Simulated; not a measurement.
# Spectral function of monolayer PbBi₂Te₂S₂

A single sheet of PbBi₂Te₂S₂, cut from the crystal (space group R3̄m), with relaxed atoms (a = 4.270 Å in the plane). On the left, the states along lines of the zone; on the right, cuts at fixed wave vector, each scaled to its own maximum. Taken from a PBEsol calculation by the program (a plane-wave cutoff of 420 eV and 6 × 6 × 1 k-points). Zero is the highest filled state on the path.

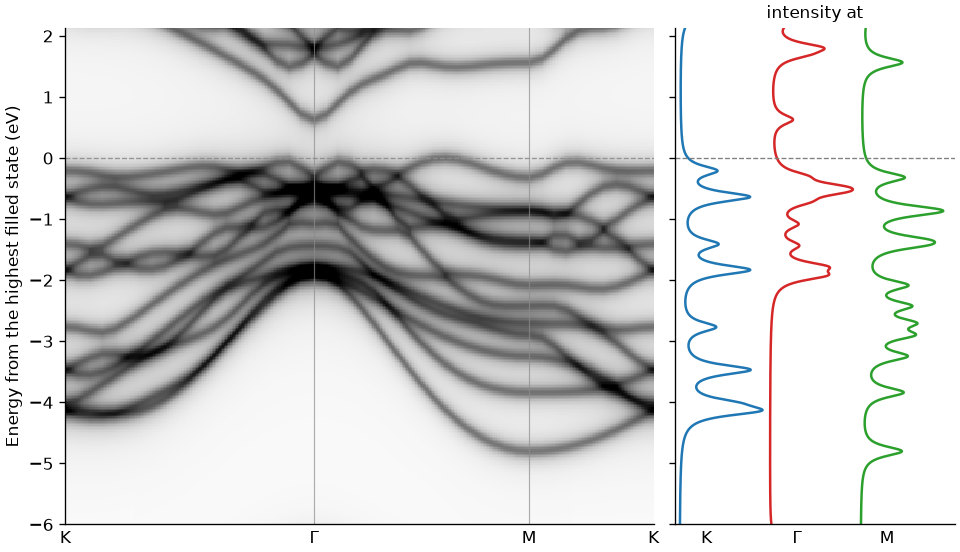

The highest filled state on the path lies between M and Γ, about 39 % of the way from M, the lowest empty one at Γ: an indirect gap of 0.63 eV, with 0.88 eV for the smallest vertical step, between Γ and M, about 6 % of the way from Γ. Read downwards, the filled peaks at M begin at −0.32, −0.87, −1.38 and −2.09 eV.

For this picture levels are drawn 200 meV wide (full width at half height), and joined by number between the computed points, so a crossing can look like a narrow gap; dark means much weight. The map holds no matrix elements and no lifetime beyond the drawn width, so a measured spectrum would differ in brightness. Photoemission itself sees only the part below zero. Whether PbBi₂Te₂S₂ takes this crystal structure at room conditions isn't tested here. Gaps from this functional are too small as a rule. Spin–orbit coupling is left out. It splits the 6p states of Bi and Pb by over 1 eV, so the real states there look different.

Run time: 18 s on 4 threads of AMD EPYC 7B13 (Zen 3), shared host (SCF, states at listed k-points, fields at the nuclei and DOS, PBEsol, Bi2Te2PbS2, 7 atoms, k-mesh 6×6×1, cutoff 420 eV).
